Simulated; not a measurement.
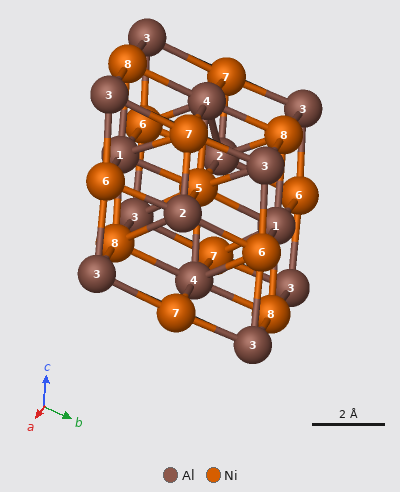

**Figure 1.** The structure as given in the input (ball-and-stick view of the cell of the calculation, seen slightly off an axis; atoms are numbered from 1 in the order of the input).

**Run report: AlNi, single-point calculation**

- system: AlNi (8 atoms in the cell)
- method: DFT PBE, scalar-relativistic, plane waves, PAW, no spin polarisation

The structure derives from an entry of the Crystallography Open Database. It belongs to a series of runs on one base structure; here: all atoms moved at random (sigma 0.06 A a component). Figures and captions count atoms from 1; the log counts them from 0 in places.

Log
```
Engine: dft, aarch64-unknown-linux-gnu
Pseudopotentials: kind: paw
Pseudopotential: Al, paw, valence charge 3, recommended cutoff 420 eV (normal), Al.paw
Pseudopotential: Ni, paw, valence charge 18, recommended cutoff 420 eV (normal), Ni.paw
Functional definition: PBE
  parameter kappa = 0.804
  parameter beta = 0.06672455060314922
  exchange = pbe_x(kappa = kappa, mu = beta*pi^2/3)
  correlation = pbe_c(beta = beta)
Crystal: 8 atoms, lattice volume = 96.860 Å³
Basis set: ecut = 420 eV, 1865 PW (Γ), exchange–correlation on 72×72×72 points (8 copies of the dense FFT grid, shifted against one another)
Bands: 51, of which v1, the nominal top of the filled ones, is band 42 counted from 1 (41 counted from 0)
Symmetry: 1 space group operations
Space group: P1 (ITA 1), of the structure as read, at distance tolerance 4.6e-5 Å
k-points: 1376 of 2744 (time reversal used)
Non-local potential: Al, projectors of the file, l = 0: 2, l = 1: 2, l = 2: 1
Non-local potential: Ni, projectors of the file, l = 0: 3, l = 1: 2, l = 2: 3, l = 3: 1
PAW form: soft (Blöchl's): semilocal exchange-correlation on the pseudo side does not see the compensation charge
PAW one-centre angular grid: Al, 110 points (default); XC on 64 Gauss nodes
PAW one-centre angular grid: Ni, 590 points (default); XC on 64 Gauss nodes
Initial density: superposition of atomic densities (neutral atoms: chi_scale 0, normalization atom), corrected by the library's trained network
Initial wavefunctions: pseudopotential atomic-orbital guess
Functional: x = pbe(κ = 0.804, μ = 0.2195149727645171), c = pbe(β = 0.06672455060314922)
SCF iter   1: F=—  HF=-25513.644326 eV  |F-HF|=—  |Δ(HF+E_count)|=         —  Δρ=1.26e-3  dr2=7.53e-4  ethr=1.77e-3  ⟨swp⟩=8.1  Hψ=293607  notcnv=0  defer=167
preconditioner: auto → Kerker (q_TF=auto, 2.664 Å⁻¹)  [metal: Δε(μ)=0.003 eV  Ē_g=6.613 eV  σ=0.150 eV  W_gap=0.01  n_scr=42 (ndim 8)  ℏωp=27.2 eV  f_vac=0.000  D(μ)=3.17/eV (n_scr^D=18)]
SCF iter   2: F=—  HF=-25513.643509 eV  |F-HF|=—  |Δ(HF+E_count)|=   8.17e-4  Δρ=1.27e-3  dr2=1.03e-3  ethr=8.97e-7  ⟨swp⟩=2.2  Hψ=133658  notcnv=0  defer=167
SCF iter   3: F=—  HF=-25513.643504 eV  |F-HF|=—  |Δ(HF+E_count)|=   5.09e-6  Δρ=5.83e-4  dr2=2.44e-4  ethr=8.97e-7  ⟨swp⟩=1.4  Hψ=76556  notcnv=0  defer=167
SCF iter   4: F=—  HF=-25513.643520 eV  |F-HF|=—  |Δ(HF+E_count)|=   1.65e-5  Δρ=1.22e-4  dr2=1.09e-5  ethr=2.91e-7  ⟨swp⟩=2.5  Hψ=98256  notcnv=0  defer=167
SCF iter   5: F=—  HF=-25513.643506 eV  |F-HF|=—  |Δ(HF+E_count)|=   1.49e-5  Δρ=1.09e-4  dr2=6.58e-6  ethr=1.30e-8  ⟨swp⟩=2.2  Hψ=104895  notcnv=0  defer=167
SCF iter   6: F=—  HF=-25513.643505 eV  |F-HF|=—  |Δ(HF+E_count)|=   6.97e-7  Δρ=3.85e-5  dr2=1.00e-6  ethr=7.84e-9  ⟨swp⟩=1.1  Hψ=69739  notcnv=0  defer=167
SCF iter   7: F=—  HF=-25513.643505 eV  |F-HF|=—  |Δ(HF+E_count)|=   9.02e-8  Δρ=2.28e-5  dr2=3.31e-7  ethr=1.19e-9  ⟨swp⟩=1.0  Hψ=67042  notcnv=0  defer=167
SCF iter   8: F=-25513.643505 eV  HF=-25513.643505 eV  |F-HF|=7.27e-9  |Δ(HF+E_count)|=   4.72e-8  Δρ=3.69e-6  dr2=7.76e-9  ethr=1.19e-10  ⟨swp⟩=7.3  Hψ=320586  notcnv=0
SCF 1 converged in 8 iterations: F = -25513.643505 eV  dr2 = 7.76e-9
  greatest PAW one-centre occupation: 1.001 electrons in one spin orbital (limit 2), on the Ni atom at site 6 (counted from 0), in its partial waves of l = 1
```

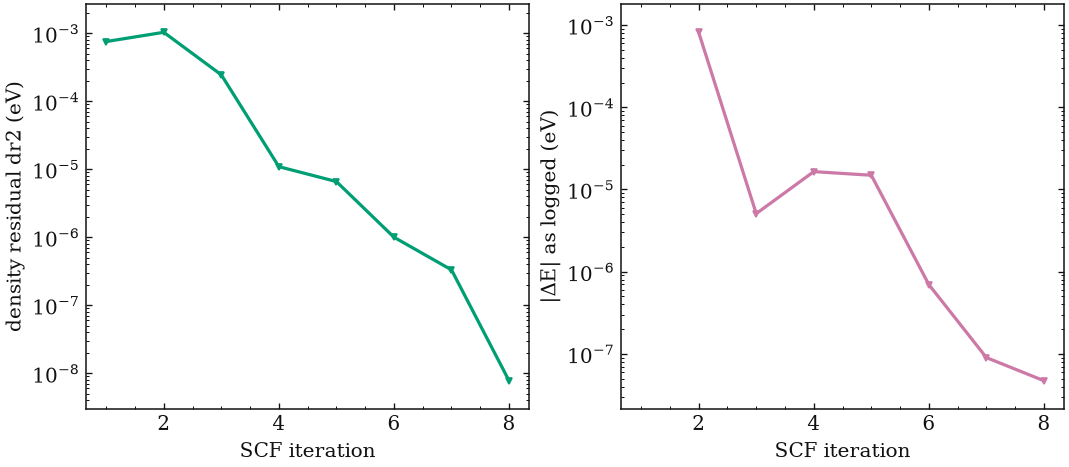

**Figure 2.** Convergence of the self-consistent field: density residual dr2 and size of the energy change against the SCF iteration. The residual falls almost steadily, with no more than small rises.

```
SCF converged after 8 iterations
Free energy (F): -25513.643505 eV
Harris-Foulkes:  -25513.643505 eV  (|F-HF|=7.27e-9)
Internal energy: -25513.607929 eV  (E = F + TS)
E sigma→0 (E₀):  -25513.625717 eV
Entropy (-TS):   -0.035576 eV (-4.447 meV/atom)
Fermi energy:    13.756083 eV
--- Per-component energies (eV) ---
  E_band       = -1362.333595
  E_kinetic    = 1244.209431
  E_local      = -17914.548956  (includes V_loc(G=0)·N_el)
  E_nonlocal   = 2591.838679
  E_hartree    = 7709.694069
  E_xc         = -504.803861
  E_vxc        = -562.077873  (∫ρ·V_xc dr)
  E_paw        = -8402.071425  (= ΣΔE_a)
  E_vpaw       = -2141.157560  (= ΣTr[D̂ρ^β])
  E_aug_tail   = 0.002213  (compensation charges beyond the density's cutoff)
  E_ewald      = -10237.928079
  E_smearing   = -0.035576  (= −TS)
  E_closure    = -0.000000  (closes the sum)
  Σ components = -25513.643505   (vs F -25513.643505, Δ=0.00e0)
--- Forces (eV/Å), atoms counted from 1 ---
  atom   1  Al     0.16750211     0.47833790     0.07004502
  atom   2  Al    -0.99998860    -2.26261376     0.41551847
  atom   3  Al     0.68278537    -0.26999939    -0.27650776
  atom   4  Al     0.00669811     1.44475199     0.12890993
  atom   5  Ni    -0.21805986    -0.14607156     0.70150628
  atom   6  Ni    -0.79456109    -0.24419865    -0.28232335
  atom   7  Ni     0.74278705     0.89547824    -1.49240415
  atom   8  Ni     0.41283912     0.10431126     0.73526925
  max |Σ_I F_I| component: 1.37e-5 eV/Å
--- Stress (GPa, compression-positive) ---
        2.695500       0.924791      -0.649476
        0.924791       3.070577      -1.016229
       -0.649476      -1.016229       2.566537
  P = ⅓ Tr σ = 2.7775 GPa (27.775 kbar)
--- Band table (eV; the first three rows and the last of 1376) ---
  k-point 0: bands = ["-89.5502", "-89.5302", "-89.5288", "-89.5233", "-49.9942", "-49.9641", "-49.9595", "-49.9560", "-49.9531", "-49.9501", "-49.9405", "-49.9383", "-49.9330", "-49.9304", "-49.9265", "-49.9242", "2.6718", "8.3544", "8.4718", "8.4941", "10.1894", "10.3112", "10.3741", "10.3985", "10.5331", "10.8503", "10.8988", "10.9065", "10.9601", "11.0601", "11.1557", "11.6722", "11.7051", "11.7116", "11.7319", "11.7555", "11.7744", "12.2147", "12.2567", "12.2648", "12.7459", "12.7514", "12.7662", "15.1683", "15.1828", "15.2037", "16.1326", "16.1650", "16.1710", "19.2296", "19.2530"]
  k-point 1: bands = ["-89.5502", "-89.5302", "-89.5289", "-89.5233", "-49.9942", "-49.9640", "-49.9593", "-49.9559", "-49.9529", "-49.9500", "-49.9406", "-49.9384", "-49.9331", "-49.9306", "-49.9267", "-49.9243", "2.7180", "8.2966", "8.4289", "8.4864", "10.0375", "10.1609", "10.2724", "10.3793", "10.5192", "10.8038", "10.8524", "10.9465", "11.0326", "11.0725", "11.2237", "11.6875", "11.7121", "11.7506", "11.7934", "11.8255", "11.8399", "12.2008", "12.2403", "12.2596", "12.7702", "12.7777", "12.8140", "15.2443", "15.2722", "15.3505", "16.2016", "16.2313", "16.2720", "18.9050", "19.0900"]
  k-point 2: bands = ["-89.5502", "-89.5301", "-89.5289", "-89.5233", "-49.9941", "-49.9637", "-49.9589", "-49.9553", "-49.9525", "-49.9497", "-49.9407", "-49.9388", "-49.9336", "-49.9313", "-49.9272", "-49.9245", "2.8562", "8.0456", "8.3448", "8.4501", "9.7930", "9.8796", "9.9946", "10.3792", "10.5202", "10.7458", "10.8121", "10.9836", "11.0393", "11.1177", "11.3416", "11.6979", "11.7321", "11.8728", "11.9267", "11.9430", "11.9707", "12.1519", "12.2053", "12.2486", "12.8456", "12.8564", "12.9550", "15.4916", "15.5364", "15.6025", "16.3760", "16.4159", "16.7518", "18.2148", "18.6138"]
  k-point 1375: bands = ["-89.5502", "-89.5301", "-89.5290", "-89.5233", "-49.9945", "-49.9640", "-49.9603", "-49.9565", "-49.9515", "-49.9510", "-49.9418", "-49.9370", "-49.9315", "-49.9310", "-49.9272", "-49.9247", "6.3686", "6.7534", "6.8768", "7.0282", "7.1173", "7.4627", "9.7013", "9.7094", "9.7323", "10.9943", "11.0159", "11.0347", "11.4662", "11.5244", "11.5266", "11.5318", "11.5431", "11.5497", "12.2911", "12.3169", "12.3220", "12.7755", "12.7777", "13.0981", "13.1027", "13.1201", "15.7293", "15.7588", "15.7778", "17.3530", "18.0827", "18.1524", "18.1831", "21.1423", "21.9627"]
```

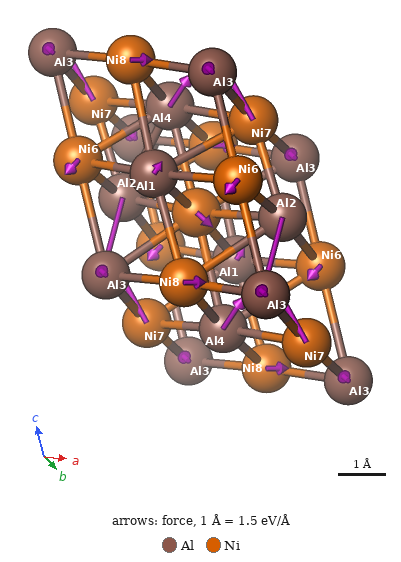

**Figure 3.** Forces on the atoms as pink arrows (ball-and-stick view of the cell of the calculation, seen at an oblique angle; atoms are numbered from 1 in the order of the input). The largest act on Al2 (2.51 eV/Å); Ni7 (1.89 eV/Å); Al4 (1.45 eV/Å); Ni6 (0.88 eV/Å), among others. The geometry is not a stationary point of this energy.

This output came from the following input.

Input file
```yaml
crystal:
  lattice:
    - [-2.893083528, 2.893083528, 2.893083528]
    - [2.893083528, -2.893083528, 2.893083528]
    - [2.893083528, 2.893083528, -2.893083528]
  atoms:
    - { symbol: Al, position: [0.4811047705, -0.0151044638, 0.4845673737] }
    - { symbol: Al, position: [0.0321500383, 0.5128270906, 0.5414464726] }
    - { symbol: Al, position: [0.0086398833, 0.0007467867, -0.0062228259] }
    - { symbol: Al, position: [0.4833369092, 0.4985602568, -0.0125077271] }
    - { symbol: Ni, position: [0.4952072465, 0.4871169162, 0.5052764281] }
    - { symbol: Ni, position: [0.0010893148, 0.0133589868, 0.5124853799] }
    - { symbol: Ni, position: [-0.0041532591, 0.5078218593, -0.0273367655] }
    - { symbol: Ni, position: [0.5026250965, -0.0053274326, 0.0022916641] }
basis:
  ecutwfc: 420
kpoints:
  mp_grid: { grid: [14, 14, 14] }
hamiltonian:
  xc: pbe
scf:
  occupations: { method: gaussian, width: 0.15 }
output:
  forces: true
  stress: true
  eigenvalues: true
```

Launch command:
```bash
dft run input.yaml --threads 2 --pin off --max-ram 5120MiB --backend cpu --events-out ev --progress --plain --runs-dir out
```

Results in brief

| quantity | value |
| --- | --- |
| outcome | converged |
| space group (tolerance 0.01 Å) | P1 (1) |
| electrons treated | 84 |
| free energy | −25513.6435 eV |
| Fermi energy | 13.756 eV |
| gap on the k-point mesh | none (metallic) |
| pressure | 2.78 GPa |
| largest force (length of the vector) | 2.508 eV/Å |
| hardware | 2 threads of Arm Neoverse V2, 24 GiB of memory available, shared host |
| wall time | 4.7 min (CPU time 9.4 min) |
| peak memory | 4.1 GiB |

The run has no spin polarisation, so a magnetic state may lie lower.
